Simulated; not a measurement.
Run report: YbSn7O16, single-point calculation (part 1 of 4)

System: YbSn7O16 (defect cell, 24 atoms in the cell).
Method: DFT PBE+U, scalar-relativistic, plane waves, PAW, Ueff = 6 eV on Yb f, spin-polarised.

The structure derives from a Materials Project entry. It belongs to a series of runs on one base structure; here: search for the state of the open shells. Figures and captions count atoms from 1; the log counts them from 0 in places.

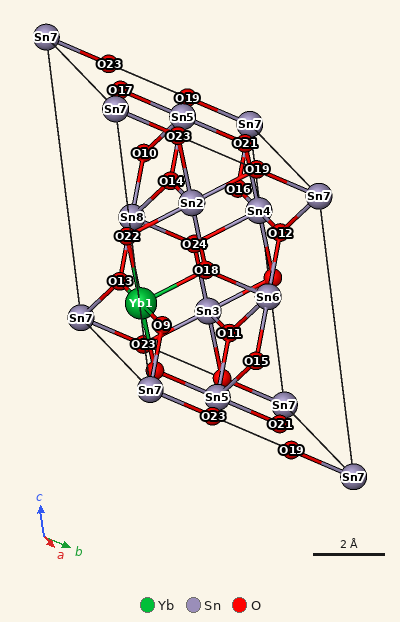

Figure 1. The structure as given in the input (ball-and-stick view of the cell of the calculation, seen slightly off an axis; atoms are numbered from 1 in the order of the input). An atom can appear more than once, as a periodic image. Near neighbours in the periodic cell (some may lie outside the picture): Yb has 6 O at 2.09 Å; Sn has 6 O at 2.09 Å; O has 2 Sn at 2.09 Å and 1 Yb at 2.09 Å; O has 3 Sn at 2.09 Å.

Input file
```yaml
crystal:
  lattice:
    - [-4.8271899931, 4.8271899931, 0.0]
    - [-4.8271899931, -4.8271899931, 0.0]
    - [4.8271899931, 0.0, 6.4763047095]
  atoms:
    - { symbol: Yb, position: [0.625, 0.125, 0.25], spin: 1.0 }
    - { symbol: Sn, position: [0.875, 0.375, 0.75] }
    - { symbol: Sn, position: [0.125, 0.625, 0.25] }
    - { symbol: Sn, position: [0.375, 0.875, 0.75] }
    - { symbol: Sn, position: [0.5, 0.5, 0.0] }
    - { symbol: Sn, position: [0.75, 0.75, 0.5] }
    - { symbol: Sn, position: [0.0, 1.0, 0.0] }
    - { symbol: Sn, position: [0.25, 0.25, 0.5] }
    - { symbol: O, position: [0.9315765205, 0.125, 0.25] }
    - { symbol: O, position: [0.1815765205, 0.375, 0.75] }
    - { symbol: O, position: [0.4315765205, 0.625, 0.25] }
    - { symbol: O, position: [0.6815765205, 0.875, 0.75] }
    - { symbol: O, position: [0.3184234795, 0.125, 0.25] }
    - { symbol: O, position: [0.5684234795, 0.375, 0.75] }
    - { symbol: O, position: [0.8184234795, 0.625, 0.25] }
    - { symbol: O, position: [0.0684234795, 0.875, 0.75] }
    - { symbol: O, position: [0.5, 0.1934234795, 0.0] }
    - { symbol: O, position: [0.75, 0.4434234795, 0.5] }
    - { symbol: O, position: [0.0, 0.6934234795, 0.0] }
    - { symbol: O, position: [0.25, 0.9434234795, 0.5] }
    - { symbol: O, position: [0.5, 0.8065765205, 0.0] }
    - { symbol: O, position: [0.75, 0.0565765205, 0.5] }
    - { symbol: O, position: [0.0, 0.3065765205, 0.0] }
    - { symbol: O, position: [0.25, 0.5565765205, 0.5] }
  host:
    lattice:
      - [4.8271899931, 0.0, 0.0]
      - [0.0, 4.8271899931, 0.0]
      - [0.0, 0.0, 3.2381523548]
    atoms:
      - { symbol: Sn, position: [0.5, 0.5, 0.5] }
      - { symbol: Sn, position: [0.0, 0.0, 0.0] }
      - { symbol: O, position: [0.1934234795, 0.8065765205, 0.5] }
      - { symbol: O, position: [0.8065765205, 0.1934234795, 0.5] }
      - { symbol: O, position: [0.3065765205, 0.3065765205, 0.0] }
      - { symbol: O, position: [0.6934234795, 0.6934234795, 0.0] }
basis:
  ecutwfc: 420
  xc_grid: 2
kpoints:
  mp_grid: { grid: [1, 1, 1], shift: [0.0, 0.0, 0.0] }
hamiltonian:
  xc: pbe
  hubbard: { sites: [{ species: Yb, l: f, u_eff: 6.0 }] }
scf:
  occupations: { method: gaussian, width: 0.02 }
output:
  forces: true
  stress: false
  eigenvalues: true
  populations: true
  hubbard: { sites: [{ species: Yb, l: f }] }
magnetization:
  spin_polarized: true
```

Hardware: 8 threads of Arm Neoverse V1, 24 GiB of memory available, shared host.

Launched with:
```bash
dft run input.yaml --threads 8 --pin off --max-ram 16384MiB --backend cpu --events-out ev --progress --plain --runs-dir out
```

The program's output
```
Yb: projections on atomic orbitals take those of the free atom [Kr 4d10] 4f14 5s2 5p6 5d0 6s2, of charge +0.00 (hamiltonian.pseudopotentials.projection_atoms); the dataset's partial waves leave at most 1.5e-4 of an orbital's norm unspanned inside its sphere
Sn: projections on atomic orbitals take those of the free atom [Kr] 4d10 5s2 5p2, of charge +0.00 (hamiltonian.pseudopotentials.projection_atoms); the dataset's partial waves leave at most 5.0e-6 of an orbital's norm unspanned inside its sphere
O: projections on atomic orbitals take those of the free atom [He] 2s2 2p4, of charge +0.00 (hamiltonian.pseudopotentials.projection_atoms); the dataset's partial waves leave at most 1.9e-8 of an orbital's norm unspanned inside its sphere
Engine: dft, aarch64-unknown-linux-gnu
Pseudopotentials: kind: paw
Pseudopotential: Yb, paw, valence charge 24, recommended cutoff 420 eV (normal), Yb.paw
Pseudopotential: Sn, paw, valence charge 14, recommended cutoff 420 eV (normal), Sn.paw
Pseudopotential: O, paw, valence charge 6, recommended cutoff 420 eV (normal), O.paw
Functional definition: PBE
  parameter kappa = 0.804
  parameter beta = 0.06672455060314922
  exchange = pbe_x(kappa = kappa, mu = beta*pi^2/3)
  correlation = pbe_c(beta = beta)
Crystal: 24 atoms, lattice volume = 301.819 Å³
Basis set: ecut = 420 eV, 5921 PW (Γ), exchange–correlation on 96×96×108 points (8 copies of the dense FFT grid, shifted against one another)
Bands: 134, of which v1, the nominal top of the filled ones, is band 109 counted from 1 (108 counted from 0)
Symmetry: 8 space group operations
Space group: Immm (ITA 71), of the structure as read, at distance tolerance 6.7e-5 Å
Magnetic group: BNS 71.533 (UNI 631), of the structure as read, at distance tolerance 6.7e-5 Å
k-points: 1
Non-local potential: Yb, projectors of the file, l = 0: 3, l = 1: 2, l = 2: 2, l = 3: 3
Non-local potential: Sn, projectors of the file, l = 0: 2, l = 1: 2, l = 2: 2, l = 3: 2
Non-local potential: O, projectors of the file, l = 0: 2, l = 1: 2, l = 2: 1
PAW form: soft (Blöchl's): semilocal exchange-correlation on the pseudo side does not see the compensation charge
PAW one-centre angular grid: Yb, 590 points (default); XC on 64 Gauss nodes
PAW one-centre angular grid: Sn, 590 points (default); XC on 64 Gauss nodes
PAW one-centre angular grid: O, 110 points (default); XC on 64 Gauss nodes
Initial density: superposition of atomic densities (chi_scale 0.1, normalization cell, long waves kept (reshape's long-wave potential 0.40 eV rms))
Starting moments: Σ|m| = 1 μB on 1 of 24 sites
Initial wavefunctions: pseudopotential atomic-orbital guess
Functional: x = pbe(κ = 0.804, μ = 0.2195149727645171), c = pbe(β = 0.06672455060314922)
```

Timing: the PBE+U single point behind this (24 atoms in its input) needed 30 s on 8 threads of Arm Neoverse V1. The machine was shared with other jobs. The program was a development build.
